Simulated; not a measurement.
**H: an axial (c/a) deformation path**

This session takes H and sets out to follow an axial (c/a) deformation at fixed volume.

Computed with an electronic-structure code (DFT LDA, scalar-relativistic, plane waves, PAW, unless a step's input says otherwise).

## 1. Starting point

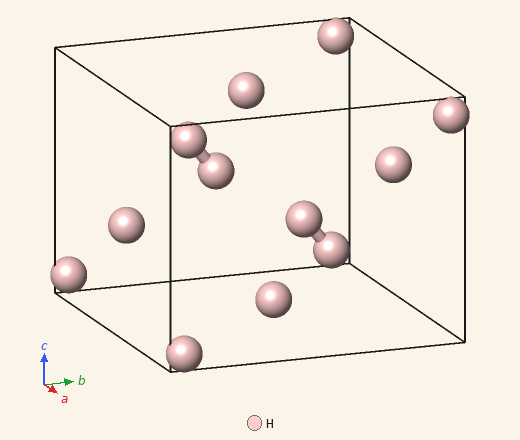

The starting structure, seen slightly off an axis (hydrogen pink). The cell drawn here is the conventional one.

Structure file:

```
CELL_PARAMETERS angstrom
2.62348 -2.56690 0.00000
2.62348 2.56690 0.00000
0.00000 0.00000 4.14182
ATOMIC_POSITIONS crystal
H 0.95330 0.04670 0.06851
H 0.45330 0.54670 0.43149
H 0.54670 0.45330 0.56851
H 0.04670 0.95330 0.93149
```

It goes back to an entry of the Materials Project, which need not be the stable form.

No relaxation comes first: the listed cell is the starting point.

## 2. The reference: the undisturbed cell on the scan's mesh

Contents of input.yaml:

```yaml
crystal:
  lattice:
    - [2.6234813799, -2.5669048168, 0.0]
    - [2.6234813799, 2.5669048168, 0.0]
    - [0.0, 0.0, 4.141818]
  atoms:
    - { symbol: H, position: [0.95329563, 0.04670437, 0.06850889] }
    - { symbol: H, position: [0.45329563, 0.54670437, 0.43149111] }
    - { symbol: H, position: [0.54670437, 0.45329563, 0.56850889] }
    - { symbol: H, position: [0.04670437, 0.95329563, 0.93149111] }
basis:
  ecutwfc: 420
kpoints:
  mp_grid: { grid: [8, 8, 6] }
hamiltonian:
  xc: lda
scf:
  occupations: { method: gaussian, width: 0.05 }
output:
  forces: true
  stress: true
  eigenvalues: true
```

Command:

```
$ dft run input.yaml --threads 1 --pin off --max-ram 1228MiB --backend cpu --events-out ev --progress --plain --runs-dir out
```

The log of the run, cut to the lines that bear on the results:

```text
Warning: RAYON_NUM_THREADS=1 ignored (pool sized by the plan → 1); use --threads N
[...]
Pseudopotentials: kind: paw
Pseudopotential: H, paw, valence charge 1, recommended cutoff 420 eV (normal), H.paw
Functional definition: SPW92
[...]
Crystal: 4 atoms, lattice volume = 55.784 Å³
Basis set: ecut = 420 eV, 1089 PW (Γ)
Bands: 6, of which v1, the nominal top of the filled ones, is band 2 counted from 1 (1 counted from 0)
Symmetry: 8 space group operations
Space group: Cmce (ITA 64), of the structure as read, at distance tolerance 3.8e-5 Å
k-points: 84 of 384
[...]
SCF iter   1: F=—  HF=-62.027744 eV  |F-HF|=—  |Δ(HF+E_count)|=         —  Δρ=7.80e-3  dr2=2.63e-2  ethr=1.77e-3  ⟨swp⟩=3.2  Hψ=3913  notcnv=0
[...]
SCF converged after 6 iterations
Free energy (F): -62.017096 eV
[...]
E sigma→0 (E₀):  -62.017096 eV
Fermi energy:    -3.929777 eV
[...]
--- Forces (eV/Å), atoms counted from 1 ---
  atom   1  H     -0.00000000     0.59006593     0.69806030
  atom   2  H      0.00000000     0.59006593    -0.69806030
  atom   3  H     -0.00000000    -0.59006593     0.69806030
  atom   4  H      0.00000000    -0.59006593    -0.69806030
[...]
--- Stress (GPa, compression-positive) ---
       -0.542500      -0.000000      -0.000000
       -0.000000       0.981486      -0.000000
       -0.000000      -0.000000       1.720810
  P = ⅓ Tr σ = 0.7199 GPa (7.199 kbar)
--- Band table (eV; the first three rows and the last of 84) ---
  k-point 0: bands = ["-10.2177", "-8.2769", "2.6738", "3.9059", "4.4916", "6.4359"]
[...]
```

Run time: 1.6 s. Hardware: 1 thread of an Arm CPU, shared host; peak memory 0.28 GiB.

The reference gives a free energy of -62.0171 eV, pressure 0.72 GPa, largest force 0.914 eV/Å and gap on the mesh 8.69 eV.

## 3. Variant: starting moments, dispersion d3bj, pseudopotentials.kind paw, pseudopotentials.source jth, spin_polarized true, ecutwfc left out

Contents of input.yaml:

```yaml
crystal:
  lattice:
    - [2.6234813799, -2.5669048168, 0.0]
    - [2.6234813799, 2.5669048168, 0.0]
    - [0.0, 0.0, 4.141818]
  atoms:
    - { symbol: H, position: [0.95329563, 0.04670437, 0.06850889], spin: 0.2 }
    - { symbol: H, position: [0.45329563, 0.54670437, 0.43149111], spin: 0.2 }
    - { symbol: H, position: [0.54670437, 0.45329563, 0.56850889], spin: 0.2 }
    - { symbol: H, position: [0.04670437, 0.95329563, 0.93149111], spin: 0.2 }
kpoints:
  mp_grid: { grid: [8, 8, 6] }
hamiltonian:
  xc: lda
  dispersion: d3bj
  pseudopotentials: { kind: paw, source: jth }
scf:
  occupations: { method: gaussian, width: 0.05 }
output:
  forces: true
  eigenvalues: true
  stress: true
magnetization:
  spin_polarized: true
```

Command:

```
$ dft run input.yaml --threads 1 --pin off --max-ram 1228MiB --backend cpu --events-out ev --progress --plain --runs-dir out
```

The log of the run, cut to the lines that bear on the results:

```text
Warning: <dir> the checks of this H dataset prove no rule for summing its radial tables, as where they were carried onto another mesh than they were made on, and Gregory's rule is taken, under which a leading mesh point left out moves its sums only by what lay on the interval it spanned. [...]
Warning: the engine holds no damping parameters fitted to this dispersion correction and functional, so the run takes those fitted to pbe (hamiltonian.dispersion, under Limitations)
Warning: RAYON_NUM_THREADS=1 ignored (pool sized by the plan → 1); use --threads N
[...]
Pseudopotentials: kind: paw
Pseudopotential: H, paw, valence charge 1, recommended cutoff 600 eV (normal), H.paw
Functional definition: SPW92
[...]
Crystal: 4 atoms, lattice volume = 55.784 Å³
Basis set: ecut = 600 eV, 1861 PW (Γ)
[...]
WARN: the starting moments were not kept: the SCF closed with an absolute magnetisation of 9.1e-8 μB, where they sum to 0.8 μB in size (4 sites). That is at most 0.1 of that sum. Measured as dr2_m measures the in/out step, that magnetisation stands 2.2e-15 eV from none, at or under the [...]
Per-site moments (μB) at R_I (Å): [(-4.687738308546483e-9, 0.3064795924128055), (-4.687738306233692e-9, 0.30647959241280537), (-4.687738307426074e-9, 0.30647959241280537), (-4.687738305654911e-9, 0.3064795924128055)]
Free energy (F): -62.074036 eV
[...]
E sigma→0 (E₀):  -62.074036 eV
Fermi energy:    -3.929671 eV
[...]
--- Forces (eV/Å), atoms counted from 1 ---
  atom   1  H     -0.00000000     0.60617947     0.71717964
  atom   2  H      0.00000000     0.60617947    -0.71717964
  atom   3  H     -0.00000000    -0.60617947     0.71717964
  atom   4  H      0.00000000    -0.60617947    -0.71717964
[...]
--- Stress (GPa, compression-positive) ---
       -0.780625      -0.000000      -0.000000
       -0.000000       0.795653      -0.000000
       -0.000000      -0.000000       1.552145
  P = ⅓ Tr σ = 0.5224 GPa (5.224 kbar)
--- Band table (eV; the first three rows and the last of 168) ---
  k-point 0 ↑: bands = ["-10.2169", "-8.2761", "2.6734", "3.9047", "4.4911", "6.4349", "6.5611"]
[...]
```

Wall time 15 s (1 thread of an Arm CPU, shared host); peak memory 0.39 GiB.

```csv
run,ending,energy change,pressure (GPa),gap (eV),force (eV/Å),cycles,time
step 2,converged,-,0.7,8.69,0.91,6,1.6 s
variant,converged,not comparable,0.5,8.69,0.94,12,15 s
```

A change of potentials puts the total energy on another scale; the largest force goes from 0.91 to 0.94 eV/Å. The spin polarisation, dispersion term and cutoff changed too. Cost: 12 SCF cycles against 6, 15 s against 1.6 s.

## 4. Setting up an axial (c/a) deformation path

At fixed volume and fractional coordinates, lengths along (0.000, 0.000, 1.000) are scaled against those across it; ρ is that ratio over its starting value.

## 5. Point ρ = 0.850

Edit input.yaml of step 2 so:

```diff
@@ -2,5 +2,5 @@
   lattice:
-    - [2.6234813799, -2.5669048168, 0.0]
-    - [2.6234813799, 2.5669048168, 0.0]
-    - [0.0, 0.0, 4.141818]
+    - [2.7695232215, -2.7097972, 0.0]
+    - [2.7695232215, 2.7097972, 0.0]
+    - [0.0, 0.0, 3.7165241711]
   atoms:
```

Command:

```
$ dft run input.yaml --threads 1 --pin off --max-ram 1228MiB --backend cpu --events-out ev --progress --plain --runs-dir out
```

The log of the run, cut to the lines that bear on the results:

```text
Warning: RAYON_NUM_THREADS=1 ignored (pool sized by the plan → 1); use --threads N
[...]
Pseudopotentials: kind: paw
Pseudopotential: H, paw, valence charge 1, recommended cutoff 420 eV (normal), H.paw
Functional definition: SPW92
[...]
Crystal: 4 atoms, lattice volume = 55.784 Å³
Basis set: ecut = 420 eV, 1097 PW (Γ)
Bands: 6, of which v1, the nominal top of the filled ones, is band 2 counted from 1 (1 counted from 0)
Symmetry: 8 space group operations
[...]
  atom   2  H      0.00000000     1.34951686    -1.36050555
  atom   3  H     -0.00000000    -1.34951686     1.36050555
  atom   4  H      0.00000000    -1.34951686    -1.36050555
[...]
--- Stress (GPa, compression-positive) ---
       -0.484523      -0.000000      -0.000000
       -0.000000       3.303889      -0.000000
       -0.000000      -0.000000       3.429561
  P = ⅓ Tr σ = 2.0830 GPa (20.830 kbar)
--- Band table (eV; the first three rows and the last of 84) ---
  k-point 0: bands = ["-10.3157", "-8.4221", "3.6536", "3.7847", "4.4751", "5.4781"]
[...]
```

Wall time 1.7 s (1 thread of an Arm CPU, shared host); peak memory 0.28 GiB.

## 6. A further run, with the input changed

Edit input.yaml of step 5 so:

```diff
@@ -18,5 +18,7 @@
   occupations: { method: gaussian, width: 0.05 }
+  convergence: { dr2_threshold: 0.0 }
+  max_iter: 50
 output:
   forces: true
+  eigenvalues: true
   stress: true
-  eigenvalues: true
```

Command:

```
$ dft run input.yaml --threads 1 --pin off --max-ram 1228MiB --backend cpu --events-out ev --progress --plain --runs-dir out
```

The log of the run:

```text
Error: invalid value for `scf.convergence.dr2_threshold`: must be finite and > 0; got 0 eV
```

Run time: 0.02 s. Hardware: 1 thread, shared host; peak memory 0.06 GiB.

## 7. Reading the log

The run ended at the input check. The line that matters: «invalid value for `scf.convergence.dr2_threshold`: must be finite and > 0; got 0 eV»

The suspect setting: scf.convergence.dr2_threshold is 0.0. The number typed is not permitted for that setting.

What to do: delete scf.convergence.dr2_threshold (the default then holds).

## 8. Point ρ = 1.200

Edit input.yaml of step 5 so:

```diff
@@ -2,5 +2,5 @@
   lattice:
-    - [2.7695232215, -2.7097972, 0.0]
-    - [2.7695232215, 2.7097972, 0.0]
-    - [0.0, 0.0, 3.7165241711]
+    - [2.4687904996, -2.4155499153, 0.0]
+    - [2.4687904996, 2.4155499153, 0.0]
+    - [0.0, 0.0, 4.6771199557]
   atoms:
```

Command:

```
$ dft run input.yaml --threads 1 --pin off --max-ram 1228MiB --backend cpu --events-out ev --progress --plain --runs-dir out
```

The log of the run, cut to the lines that bear on the results:

```text
Warning: RAYON_NUM_THREADS=1 ignored (pool sized by the plan → 1); use --threads N
[...]
Pseudopotentials: kind: paw
Pseudopotential: H, paw, valence charge 1, recommended cutoff 420 eV (normal), H.paw
Functional definition: SPW92
[...]
Crystal: 4 atoms, lattice volume = 55.784 Å³
Basis set: ecut = 420 eV, 1083 PW (Γ)
Bands: 6, of which v1, the nominal top of the filled ones, is band 2 counted from 1 (1 counted from 0)
Symmetry: 8 space group operations
[...]
  atom   2  H      0.00000000    -0.24149447     0.34853610
  atom   3  H     -0.00000000     0.24149447    -0.34853610
  atom   4  H     -0.00000000     0.24149447     0.34853610
[...]
--- Stress (GPa, compression-positive) ---
       -0.596230      -0.000000       0.000000
       -0.000000      -1.279935       0.000000
        0.000000       0.000000      -1.928299
  P = ⅓ Tr σ = -1.2682 GPa (-12.682 kbar)
--- Band table (eV; the first three rows and the last of 84) ---
  k-point 0: bands = ["-10.0705", "-8.2177", "1.0001", "4.1112", "5.3813", "6.1873"]
[...]
```

Wall time 1.5 s (1 thread of an Arm CPU, shared host); peak memory 0.28 GiB.

## 9. Variant: mp_grid.shift [0.5, 0.5, 0.5], preconditioner none

Edit input.yaml of step 8 so:

```diff
@@ -13,3 +13,3 @@
 kpoints:
-  mp_grid: { grid: [8, 8, 6] }
+  mp_grid: { grid: [8, 8, 6], shift: [0.5, 0.5, 0.5] }
 hamiltonian:
@@ -18,5 +18,6 @@
   occupations: { method: gaussian, width: 0.05 }
+  mixing: { preconditioner: none }
 output:
   forces: true
+  eigenvalues: true
   stress: true
-  eigenvalues: true
```

Command:

```
$ dft run input.yaml --threads 1 --pin off --max-ram 1228MiB --backend cpu --events-out ev --progress --plain --runs-dir out
```

The log of the run, cut to the lines that bear on the results:

```text
Warning: RAYON_NUM_THREADS=1 ignored (pool sized by the plan → 1); use --threads N
[...]
Pseudopotentials: kind: paw
Pseudopotential: H, paw, valence charge 1, recommended cutoff 420 eV (normal), H.paw
Functional definition: SPW92
[...]
Crystal: 4 atoms, lattice volume = 55.784 Å³
Basis set: ecut = 420 eV, 1083 PW (Γ)
Bands: 6, of which v1, the nominal top of the filled ones, is band 2 counted from 1 (1 counted from 0)
Symmetry: 8 space group operations
[...]
  atom   2  H      0.00000000    -0.24150138     0.34855115
  atom   3  H     -0.00000000     0.24150138    -0.34855115
  atom   4  H     -0.00000000     0.24150138     0.34855115
[...]
--- Stress (GPa, compression-positive) ---
       -0.595559      -0.000000       0.000000
       -0.000000      -1.279361       0.000000
        0.000000       0.000000      -1.927720
  P = ⅓ Tr σ = -1.2675 GPa (-12.675 kbar)
--- Band table (eV; the first three rows and the last of 60) ---
  k-point 0: bands = ["-9.9949", "-8.2571", "1.0830", "3.7948", "5.1586", "5.8709"]
[...]
```

Wall time 1.1 s (1 thread of an Arm CPU, shared host); peak memory 0.26 GiB.

```csv
run,ending,energy change,pressure (GPa),gap (eV),force (eV/Å),cycles,time
step 8,converged,0,-1.3,8.48,0.42,6,1.5 s
variant,converged,0.0 meV/atom,-1.3,8.63,0.42,6,1.1 s
```

Changing the k-point mesh and mixing moves the energy by 0.0 meV/atom, and the gap on the mesh goes from 8.48 to 8.63 eV. Sampling errors of the energy have no fixed sign. A gap read on a mesh depends on which points the mesh holds, and a coarse mesh shifts the density too.

## 10. ρ = 0.920

Edit input.yaml of step 8 so:

```diff
@@ -2,5 +2,5 @@
   lattice:
-    - [2.4687904996, -2.4155499153, 0.0]
-    - [2.4687904996, 2.4155499153, 0.0]
-    - [0.0, 0.0, 4.6771199557]
+    - [2.6974208516, -2.6392497504, 0.0]
+    - [2.6974208516, 2.6392497504, 0.0]
+    - [0.0, 0.0, 3.917865862]
   atoms:
```

Command:

```
$ dft run input.yaml --threads 1 --pin off --max-ram 1228MiB --backend cpu --events-out ev --progress --plain --runs-dir out
```

The log of the run, cut to the lines that bear on the results:

```text
[...]
SCF converged after 6 iterations
Free energy (F): -61.983003 eV
[...]
E sigma→0 (E₀):  -61.983003 eV
Fermi energy:    -3.910411 eV
[...]
--- Forces (eV/Å), atoms counted from 1 ---
  atom   1  H     -0.00000000     0.98768928     1.07668368
  atom   2  H     -0.00000000     0.98768928    -1.07668368
  atom   3  H      0.00000000    -0.98768928     1.07668368
  atom   4  H      0.00000000    -0.98768928    -1.07668368
[...]
--- Stress (GPa, compression-positive) ---
       -0.512738       0.000000       0.000000
        0.000000       2.165151       0.000000
        0.000000       0.000000       2.776262
  P = ⅓ Tr σ = 1.4762 GPa (14.762 kbar)
--- Band table (eV; the first three rows and the last of 84) ---
  k-point 0: bands = ["-10.2713", "-8.3402", "3.5622", "3.8385", "4.0600", "5.9302"]
[...]
```

Run time: 1.7 s. Hardware: 1 thread of an Arm CPU, shared host; peak memory 0.28 GiB.

## 11. Changing settings: chi_scale 0.3

Edit input.yaml of step 10 so:

```diff
@@ -18,5 +18,6 @@
   occupations: { method: gaussian, width: 0.05 }
+  initial_density: { chi_scale: 0.3 }
 output:
   forces: true
+  eigenvalues: true
   stress: true
-  eigenvalues: true
```

Command:

```
$ dft run input.yaml --threads 1 --pin off --max-ram 1228MiB --backend cpu --events-out ev --progress --plain --runs-dir out
```

The log of the run:

```text
Warning: RAYON_NUM_THREADS=1 ignored (pool sized by the plan → 1); use --threads N
Engine: dft, aarch64-unknown-linux-gnu
Pseudopotentials: kind: paw
Pseudopotential: H, paw, valence charge 1, recommended cutoff 420 eV (normal), H.paw
Functional definition: SPW92
  exchange = slater_x
  correlation = pw_c
Crystal: 4 atoms, lattice volume = 55.784 Å³
Basis set: ecut = 420 eV, 1077 PW (Γ)
Bands: 6, of which v1, the nominal top of the filled ones, is band 2 counted from 1 (1 counted from 0)
Symmetry: 8 space group operations
Space group: Cmce (ITA 64), of the structure as read, at distance tolerance 3.8e-5 Å
k-points: 84 of 384
Non-local potential: H, projectors of the file, l = 0: 2, l = 1: 1
PAW form: soft (Blöchl's): semilocal exchange-correlation on the pseudo side does not see the compensation charge
PAW one-centre angular grid: H, 110 points (default); XC on 64 Gauss nodes
Initial density: superposition of atomic densities (chi_scale 0.3, normalization cell)
Initial wavefunctions: pseudopotential atomic-orbital guess
Functional: x = slater, c = lda
SCF iter   1: F=—  HF=-63.159530 eV  |F-HF|=—  |Δ(HF+E_count)|=         —  Δρ=8.08e-2  dr2=2.78e0  ethr=3.10e-3  ⟨swp⟩=3.7  Hψ=4057  notcnv=0
preconditioner: auto → none  [insulator: Δε(μ)=10.669 eV  Ē_g=14.068 eV  σ=0.050 eV  W_gap=1.00  n_scr=6 (ndim 8)  ℏωp=9.9 eV  f_vac=0.000  D(μ)=0.00/eV (n_scr^D=0)  ε∞_Penn≈1.5]
SCF iter   2: F=—  HF=-62.129262 eV  |F-HF|=—  |Δ(HF+E_count)|=    1.03e0  Δρ=2.80e-2  dr2=3.45e-1  ethr=3.10e-3  ⟨swp⟩=2.0  Hψ=1680  notcnv=0
SCF iter   3: F=—  HF=-61.983098 eV  |F-HF|=—  |Δ(HF+E_count)|=   1.46e-1  Δρ=1.16e-3  dr2=3.61e-4  ethr=3.10e-3  ⟨swp⟩=2.1  Hψ=1000  notcnv=0
SCF iter   4: F=—  HF=-61.983009 eV  |F-HF|=—  |Δ(HF+E_count)|=   8.84e-5  Δρ=2.04e-4  dr2=2.37e-5  ethr=9.04e-6  ⟨swp⟩=2.1  Hψ=650  notcnv=0
SCF iter   5: F=—  HF=-61.983003 eV  |F-HF|=—  |Δ(HF+E_count)|=   6.38e-6  Δρ=2.72e-5  dr2=4.10e-7  ethr=5.91e-7  ⟨swp⟩=2.0  Hψ=647  notcnv=0
SCF iter   6: F=-61.983003 eV  HF=-61.983003 eV  |F-HF|=5.34e-10  |Δ(HF+E_count)|=   1.13e-7  Δρ=1.70e-6  dr2=1.64e-9  ethr=2.50e-9  ⟨swp⟩=4.7  Hψ=2152  notcnv=0
SCF 1 converged in 6 iterations: F = -61.983003 eV  dr2 = 1.64e-9
SCF converged after 6 iterations
Free energy (F): -61.983003 eV
Harris-Foulkes:  -61.983003 eV  (|F-HF|=5.34e-10)
Internal energy: -61.983003 eV  (E = F + TS)
E sigma→0 (E₀):  -61.983003 eV
Fermi energy:    -3.910458 eV
--- Per-component energies (eV) ---
  E_band       = -36.364984
  E_kinetic    = 52.756845
  E_local      = -93.755830  (includes V_loc(G=0)·N_el)
  E_nonlocal   = 6.662033
  E_hartree    = 22.250891
  E_xc         = -33.562664
  E_vxc        = -43.826833  (∫ρ·V_xc dr)
  E_paw        = -2.110625  (= ΣΔE_a)
  E_vpaw       = -2.697661  (= ΣTr[D̂ρ^β])
  E_aug_tail   = -0.005029  (compensation charges beyond the density's cutoff)
  E_ewald      = -14.218623
  E_smearing   = -0.000000  (= −TS)
  E_closure    = -0.000000  (closes the sum)
  Σ components = -61.983003   (vs F -61.983003, Δ=0.00e0)
--- Forces (eV/Å), atoms counted from 1 ---
  atom   1  H     -0.00000000     0.98765705     1.07664847
  atom   2  H     -0.00000000     0.98765705    -1.07664847
  atom   3  H     -0.00000000    -0.98765705     1.07664847
  atom   4  H     -0.00000000    -0.98765705    -1.07664847
  max |Σ_I F_I| component: 4.44e-16 eV/Å
--- Stress (GPa, compression-positive) ---
       -0.512678       0.000000       0.000000
        0.000000       2.165123       0.000000
        0.000000       0.000000       2.776220
  P = ⅓ Tr σ = 1.4762 GPa (14.762 kbar)
--- Band table (eV; the first three rows and the last of 84) ---
  k-point 0: bands = ["-10.2713", "-8.3403", "3.5621", "3.8384", "4.0600", "5.9301"]
  k-point 1: bands = ["-10.1340", "-8.4442", "2.6952", "3.1554", "4.5971", "6.1929"]
  k-point 2: bands = ["-9.7563", "-8.7604", "1.8223", "2.2734", "5.4486", "6.9772"]
  k-point 83: bands = ["-8.7994", "-8.7994", "2.2460", "2.2460", "3.7396", "3.7396"]
```

Run time: 1.8 s. Hardware: 1 thread of an Arm CPU, shared host; peak memory 0.26 GiB.

```csv
run,ending,energy change,pressure (GPa),gap (eV),force (eV/Å),cycles,time
step 10,converged,0,1.5,8.86,1.46,6,1.7 s
variant,converged,0.0 meV/atom,1.5,8.86,1.46,6,1.8 s
```

Energy and cycle count are those of the reference, so the change (start) left the result and the number of cycles as they were.

## 12. ρ = 1.100

Edit input.yaml of step 10 so:

```diff
@@ -2,5 +2,5 @@
   lattice:
-    - [2.6974208516, -2.6392497504, 0.0]
-    - [2.6974208516, 2.6392497504, 0.0]
-    - [0.0, 0.0, 3.917865862]
+    - [2.5414432969, -2.4866359221, 0.0]
+    - [2.5414432969, 2.4866359221, 0.0]
+    - [0.0, 0.0, 4.4135305251]
   atoms:
```

Command:

```
$ dft run input.yaml --threads 1 --pin off --max-ram 1228MiB --backend cpu --events-out ev --progress --plain --runs-dir out
```

The log of the run, cut to the lines that bear on the results:

```text
Warning: RAYON_NUM_THREADS=1 ignored (pool sized by the plan → 1); use --threads N
[...]
Pseudopotentials: kind: paw
Pseudopotential: H, paw, valence charge 1, recommended cutoff 420 eV (normal), H.paw
Functional definition: SPW92
[...]
Crystal: 4 atoms, lattice volume = 55.784 Å³
Basis set: ecut = 420 eV, 1071 PW (Γ)
Bands: 6, of which v1, the nominal top of the filled ones, is band 2 counted from 1 (1 counted from 0)
Symmetry: 8 space group operations
[...]
  atom   2  H      0.00000000     0.14099565    -0.18116201
  atom   3  H      0.00000000    -0.14099565     0.18116201
  atom   4  H      0.00000000    -0.14099565    -0.18116201
[...]
--- Stress (GPa, compression-positive) ---
       -0.574426      -0.000000       0.000000
       -0.000000      -0.277211       0.000000
        0.000000       0.000000       0.038625
  P = ⅓ Tr σ = -0.2710 GPa (-2.710 kbar)
--- Band table (eV; the first three rows and the last of 84) ---
  k-point 0: bands = ["-10.1457", "-8.2328", "1.7542", "4.0032", "4.9752", "6.2917"]
[...]
```

Wall time 1.5 s (1 thread of an Arm CPU, shared host); peak memory 0.28 GiB.

(Part 1 of 2 ends here.)
